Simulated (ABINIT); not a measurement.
# A GW chain in ABINIT: TlBr (Pm-3m), part 3 of 3

Wanted: ground state, empty states, screening and self-energy for TlBr (Pm-3m).

ABINIT 10.8.3; PBE and many-body steps on it, plane waves. Known limits of the many-body steps: not at the basis limit; screening head approximate; coarse k mesh.

So far. Step 4 (Empty states on the mesh, 4×4×4 mesh, 164 bands): On this mesh the gap is 1.240 eV. Step 5 (Screening, 4×4×4 mesh, 150 bands, screening to 119.7 eV): Local fields lower ε∞ by 13 %. On a Γ-centred mesh this coarse the value itself is usually too large, while a short band sum pulls it down.

### Step 6. Self-energy, 4×4×4 mesh, 150 bands, screening to 119.7 eV

The self-energy is evaluated for the states that the input lists, and the levels follow from it, in one-shot runs by the linearised quasiparticle equation.

This step: G0W0 on PBE with spin-orbit coupling, plane waves, norm-conserving pseudopotentials.

The input, run.abi:

```
acell 3*1.0 Angstrom
rprim 
  3.980000000000 0.000000000000 0.000000000000
  0.000000000000 3.980000000000 0.000000000000
  0.000000000000 0.000000000000 3.980000000000
ntypat 2
znucl 81 35
natom 2
typat 1 2
xred 
  0.000000000000 0.000000000000 0.000000000000
  0.500000000000 0.500000000000 0.500000000000
pp_dirpath "pseudos"
pseudos "Tl.upf, Br.upf"
ecut 34
nspinor 2
ngkpt 4 4 4
nshiftk 1
shiftk 0 0 0
kptopt 1
chksymbreak 0
istwfk *1
occopt 1
irdwfk 1
optdriver 4
nband 150
gwcalctyp 0
ecutsigx 34
symsigma 0
nkptgw 3
kptgw 
  0.5000000000 0.0000000000 0.0000000000
  0.5000000000 0.5000000000 0.5000000000
  0.0000000000 0.0000000000 0.0000000000
bdgw 
  35 42
  35 44
  35 44
ecuteps 4.4
irdscr 1
ppmodel 1
indata_prefix "in"
outdata_prefix "out"
tmpdata_prefix "tmp"
```

Launch:

```bash
> OMP_NUM_THREADS=1 mpirun -n 8 abinit run.abi > log
```

Numbers of over 12 decimals in the logs are rounded to 6 here.

Log:

```text
.Version 10.8.3 of ABINIT. v10.8.2 released Aug 2026.

 Symmetries : space group Pm -3 m (#221); Bravais cP (primitive cubic)
[... echo of the input left out ...]
== DATASET  1 ==================================================================
-   mpi_nproc: 8, omp_nthreads: 1 (-1 if OMP is not activated)

--- !DatasetInfo
iteration_state: {dtset: 1, }
dimensions: {natom: 2, nkpt: 10, mband: 150, nsppol: 1, nspinor: 2, nspden: 1, mpw: 4068, }
cutoff_energies: {ecut:  34.0, pawecutdg:  -1.0, }
electrons: {nelect:   3.80000000E+01, charge:   0.00000000E+00, occopt:   1.00000000E+00, tsmear:   1.00000000E-02, }

 SIGMA: Calculation of the GW corrections

 Based on a program developped by R.W. Godby, V. Olevano, G. Onida, and L. Reining.
 Incorporated in ABINIT by V. Olevano, G.-M. Rignanese, and M. Torrent.
.Using double precision arithmetic ; gwpc =  8

[... cell and pseudopotentials left out ...]
--------------------------------------------------------------------------------

 ==== K-mesh for the wavefunctions ====
 Number of points in the irreducible wedge :    10
[... list of points left out ...]
 Together with 48 symmetry operations and time-reversal symmetry
 yields    64 points in the full Brillouin Zone.

 ==== Q-mesh for screening function ====
 Number of points in the irreducible wedge :    10
[... list of points left out ...]
 Together with 48 symmetry operations and time-reversal symmetry
 yields    64 points in the full Brillouin Zone.

 vcoul_init : cutoff-mode = AUXILIARY_FUNCTION
 q-points for optical limit:   1
     1)      0.000010    0.000020    0.000030
 setmesh: FFT mesh size selected  =    40x   40x   40
          total number of points  =        64000

 Number of electrons calculated from density =   38.0000; Expected =   38.0000
 average of density, n =  0.089318
 r_s =    1.3878
 omega_plasma =   28.8287 [eV]

 === KS Band Gaps ===
  >>>> For spin  1
   Minimum direct gap =   1.6427 [eV], located at k-point      :   0.5000  0.0000  0.0000
   Fundamental gap    =   1.2399 [eV], Top of valence bands at :   0.5000  0.0000  0.0000
                                       Bottom of conduction at :   0.5000  0.5000  0.5000
 SIGMA fundamental parameters:
 PLASMON POLE MODEL  1
 number of plane-waves for SigmaX                 3959
 number of plane-waves for SigmaC and W            179
 number of plane-waves for wavefunctions          3959
 number of bands                                   150
 number of independent spin polarizations            1
 number of spinorial components                      2
 number of k-points in IBZ                          10
 number of q-points in IBZ                          10
 number of symmetry operations                      48
 number of k-points in BZ                           64
 number of q-points in BZ                           64
 number of frequencies for dSigma/dE                 9
 frequency step for dSigma/dE [eV]                0.25
 number of omega for Sigma on real axis              0
 max omega for Sigma on real axis  [eV]           0.00
 zcut for avoiding poles [eV]                     0.10

 EPSILON^-1 parameters (SCR file):
 dimension of the eps^-1 matrix on file            179
 dimension of the eps^-1 matrix used               179
 number of plane-waves for wavefunctions          3959
 number of bands                                   150
 number of q-points in IBZ                          10
 number of frequencies                               2
 number of real frequencies                          1
 number of imag frequencies                          1

 matrix elements of self-energy operator (all in [eV])

 Perturbative Calculation

--- !SelfEnergy_ee
iteration_state: {dtset: 1, }
kpoint     : [   0.500,    0.000,    0.000, ]
spin       : 1
KS_gap     :    1.643
QP_gap     :    3.144
Delta_QP_KS:    1.501
data: !SigmaeeData |
     Band     E0 <VxcDFT>   SigX SigC(E0)      Z dSigC/dE  Sig(E)    E-E0       E
       35   3.191 -14.710 -19.639   3.055   0.796  -0.257 -16.201  -1.491   1.699
       36   3.191 -14.710 -19.639   3.055   0.796  -0.257 -16.201  -1.491   1.699
       37   3.872 -14.892 -18.320   1.982   0.807  -0.239 -16.059  -1.167   2.705
       38   3.872 -14.892 -18.320   1.982   0.807  -0.239 -16.059  -1.166   2.705
       39   5.515  -9.645  -6.358  -2.885   0.831  -0.204  -9.311   0.334   5.849
       40   5.515  -9.645  -6.358  -2.884   0.831  -0.204  -9.311   0.334   5.849
       41   9.007 -10.266  -5.795  -3.489   0.824  -0.213  -9.456   0.810   9.817
       42   9.007 -10.266  -5.795  -3.489   0.824  -0.213  -9.456   0.810   9.817

--- !SelfEnergy_ee
iteration_state: {dtset: 1, }
kpoint     : [   0.500,    0.500,    0.500, ]
spin       : 1
KS_gap     :    3.087
QP_gap     :    5.096
Delta_QP_KS:    2.009
data: !SigmaeeData |
     Band     E0 <VxcDFT>   SigX SigC(E0)      Z dSigC/dE  Sig(E)    E-E0       E
       35   2.024 -13.643 -18.699   3.168   0.792  -0.263 -15.138  -1.494   0.530
       36   2.024 -13.643 -18.653   3.135   0.792  -0.262 -15.128  -1.485   0.540
[...]
--- !SelfEnergy_ee
iteration_state: {dtset: 1, }
kpoint     : [   0.000,    0.000,    0.000, ]
spin       : 1
KS_gap     :    6.813
QP_gap     :    9.263
Delta_QP_KS:    2.450
data: !SigmaeeData |
     Band     E0 <VxcDFT>   SigX SigC(E0)      Z dSigC/dE  Sig(E)    E-E0       E
[...]
40   9.503 -12.238  -7.574  -3.462   0.814  -0.229 -11.260   0.979  10.482
       41  10.860  -8.559  -4.224  -3.881   0.826  -0.211  -8.184   0.375  11.235
       42  10.860  -8.559  -4.224  -3.881   0.826  -0.211  -8.184   0.375  11.235
       43  10.860  -8.559  -4.224  -3.881   0.826  -0.211  -8.184   0.375  11.235
       44  10.860  -8.559  -4.224  -3.881   0.826  -0.211  -8.184   0.375  11.235

== END DATASET(S) ==============================================================
================================================================================

 -outvars: echo values of variables after computation  --------
           etotal      0.0000000000E+00
            nband         150
             nkpt          10
          spgroup         221
 [... the other variables as echoed above ...]

 Calculation completed.
```

Elapsed: 4.5 min, on 8 MPI ranks of AMD EPYC 7R43, shared host; peak memory 2.6 GiB.

This step gave:

```
G0W0 gap on the points computed              : 2.930 eV
starting gap on the mesh                     : 1.240 eV
k of the valence top                         : 0.5, 0, 0
k of the conduction bottom                   : 0.5, 0.5, 0.5
Z at the valence top                         : 0.807
Z at the conduction bottom                   : 0.831
least direct G0W0 gap on the computed points : 3.144 eV
```

The gap on the mesh goes from 1.24 eV to 2.93 eV, a correction of +1.69 eV.

Limits: finite bands, cutoff and mesh; screening head approximate; coarse k mesh. v1 is the top filled band, c1 the lowest empty one. The levels before and after the correction (eV, zero at the valence-band top of each column):

```csv
,conduction bottom,valence top
Kohn-Sham,1.24,0.00
G0W0,2.93,0.00
```

```
                         level  energy (eV)
Kohn-Sham         (0.5 0 0) v3       -0.681
Kohn-Sham      (0.5 0 0) v2-v1        0.000
Kohn-Sham      (0.5 0 0) c1-c2        1.642
Kohn-Sham         (0.5 0 0) c3        5.135
Kohn-Sham  (0.5 0.5 0.5) v3-v1       -1.848
Kohn-Sham  (0.5 0.5 0.5) c1-c2        1.240
Kohn-Sham     (0.5 0.5 0.5) c3        2.431
     G0W0         (0.5 0 0) v3       -1.006
     G0W0      (0.5 0 0) v2-v1        0.000
     G0W0      (0.5 0 0) c1-c2        3.144
     G0W0         (0.5 0 0) c3        7.112
     G0W0  (0.5 0.5 0.5) v3-v1       -2.165
     G0W0  (0.5 0.5 0.5) c1-c2        2.930
     G0W0     (0.5 0.5 0.5) c3        3.881
```

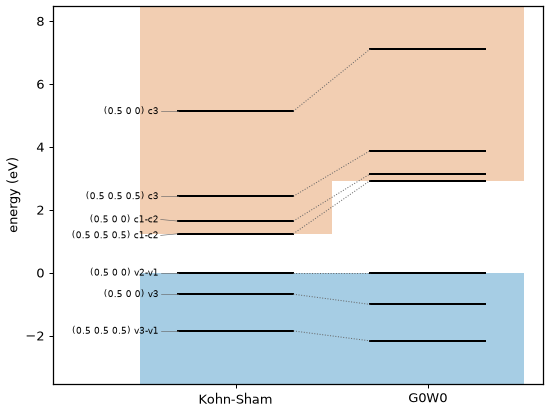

Levels before and after the correction. Shaded: valence and conduction bands.

### Step 7. Where the time went

Times are wall times on 8 MPI ranks of AMD EPYC 7R43, shared host, good to a factor of about two.

```
                          step     time  share  memory (GiB)
                  ground state     67 s    9 %           0.7
bands along the symmetry lines     61 s    8 %          0.76
      empty states on the mesh  2.7 min   23 %          0.85
                     screening  2.6 min   22 %           3.7
                   self-energy  4.5 min   38 %           2.6
```

### Step 8. Outcome

| Property | Result |
| --- | --- |
| PBE gap | 1.24 eV, indirect |
| G0W0 gap on the mesh | 2.93 eV |
| GW settings | 4×4×4 mesh, 150 bands, screening to 119.7 eV, Godby-Needs plasmon pole |
| known limits | not at the basis limit; screening head approximate; coarse k mesh |

What this shows: G0W0 moves the gap on the mesh from 1.24 eV to 2.93 eV (+1.69 eV), with Z of 0.81 and 0.83 at the edges. Local fields lower the RPA ε∞ on this mesh from 8.03 to 6.98; a Γ-centred mesh this coarse tends to raise both, most where the direct gap is narrow, while a short band sum lowers them. Only 3 of the mesh's irreducible points were corrected, so a valley elsewhere could overtake. The dearest step here is «self-energy». Bands and cutoff are finite, so the gap is not at the basis limit. The miss can reach some tenths of an eV and take either sign; the mesh is an error of its own. In the G0W0 run levels were corrected at 3 k points alone, so a gap called «on the mesh» is the least over those, and an edge elsewhere would be missed. The 4×4×4 mesh is coarse for this cell, which bears on the long-range parts of exchange and screening. The long-wavelength limit of the screening leaves out the non-local commutator, which shifts ε∞.

[Paths, hosts, dates, memory and timing lines, banners, echoed tables and standing remarks are left out of the program output.]

[Logs are printed without paths, hosts, clocks, repeated set-up lines and the standing remarks that a program may print on its own settings, such as how far it seeks lower states.]

[Runs of the session that timed out or met a known fault of the program may be left out.]

[Hosts, paths, dates, database ids (printed as entryN), source tags and the programs' standing remarks are cut or masked in the printed files.]

[G0W0 gaps are taken among the corrected bands and points alone; a level outside them can change the order at an edge.]

[Where the unnamed code stands beside ABINIT at settings called matched, ABINIT's density can come from a denser mesh and the files from another edition; pairs whose starting gaps differed by over 0.03 eV were left out, so agreement reads better than it is.]
